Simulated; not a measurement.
# The band structure of InSe

Two layers of InSe, with a = 4.000 Å in the plane. These bands were computed with PBE and spin–orbit coupling (a plane-wave cutoff of 300 eV and 12 × 12 × 1 k-points). Dots are the computed points. Zero is the top of the valence band.

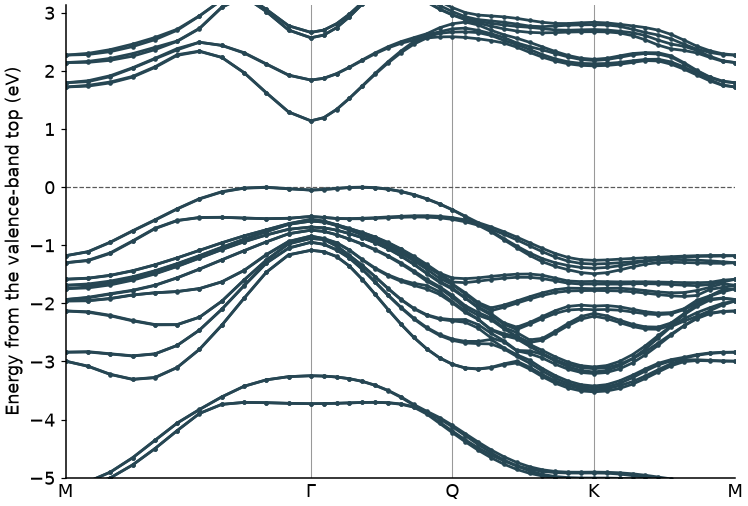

Along this path the valence-band top lies between Γ and Q (about 36 % of the way from Γ) and the conduction-band bottom at Γ. The gap between them is 1.14 eV and indirect; the smallest vertical gap is 1.19 eV, at Γ. Another maximum, between Γ and M (about 18 % of the way from Γ), lies only 1 meV lower. PBE as a rule gives too small a gap, so the measured one is probably larger.

| point | highest filled (eV) | lowest empty (eV) | difference (eV) |
| --- | --- | --- | --- |
| M | −1.18 | 1.72 | 2.90 |
| Γ | −0.05 | 1.14 | 1.19 |
| Q | −0.39 | 2.59 | 2.97 |
| K | −1.26 | 2.09 | 3.35 |

Measured cost: 4.5 min on 4 threads of Arm Neoverse V2, shared host (SCF, fields at the nuclei and bands, PBE+D3(BJ), spin-orbit, InSe, 8 atoms, k-mesh 12×12×1, cutoff 300 eV).
